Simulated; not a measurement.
# Exchange couplings of EuPd₂

EuPd₂ (space group Fd3̄m, No. 227), with a = 7.771 Å. The couplings belong to the ferromagnetic state, computed with PBEsol+U (a plane-wave cutoff of 420 eV and 8 × 8 × 8 k-points), with U = 6 eV on Eu f; the moments are 6.95 μB on Eu, counted near the atoms alone. They come from small turns of the moments, whose directions were held while everything else could respond. Energies follow E = −Σ J(ij) e(i)·e(j) over all i ≠ j (each pair enters twice) with unit vectors e; J > 0 favours parallel moments.

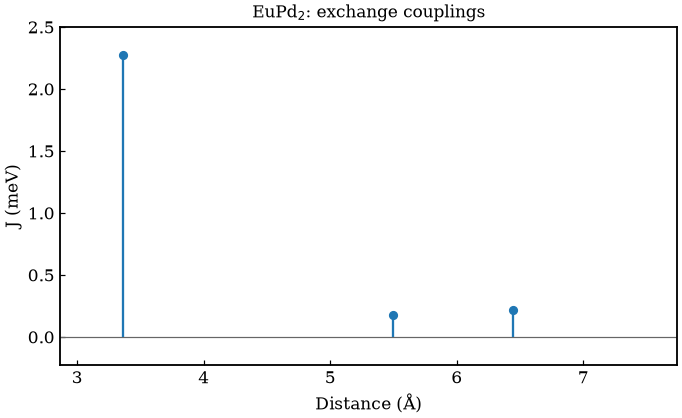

The strongest coupling, 2.27 meV, joins Eu–Eu pairs 3.36 Å apart (4 neighbours) and favours parallel moments. The next strongest, 0.21 meV at 6.44 Å, also favours parallel moments. No pair farther apart than 3.36 Å has more than a tenth of the largest coupling. As a check, the couplings were set against total energies of other collinear orders: the costliest of the four lies 23.3 meV a magnetic atom above this state in self-consistent runs, and 24.6 meV by the couplings. The measured Curie temperature is about 80 K (arXiv:2311.00501). The cell is a computed one from the Materials Project, not a measured one.

The larger couplings, nearest first:

| pair | distance (Å) | neighbours | J (meV) |
| --- | --- | --- | --- |
| Eu–Eu | 3.36 | 4 | 2.27 |
| Eu–Eu | 5.49 | 12 | 0.17 |
| Eu–Eu | 6.44 | 12 | 0.21 |

Run times and hardware (PBEsol+U, spin-polarised, EuPd2, cutoff 420 eV), all on 4 threads of Arm Neoverse V1, shared host:

| run | atoms | k-mesh | runs | wall time |
| --- | --- | --- | --- | --- |
| SCF | 6 | 8×8×8 | 1 | 19 s |
| SCF | 12 | 8×4×8 | 1 | 66 s |
| SCF | 12 | 8×8×4 | 2 | 62 to 64 s each |
| SCF, exchange couplings and bands, from a saved state | 6 | 8×8×8 | 1 | 14 min |

Each time is that of one step. Some steps read the files of earlier runs, which need not all be listed here.
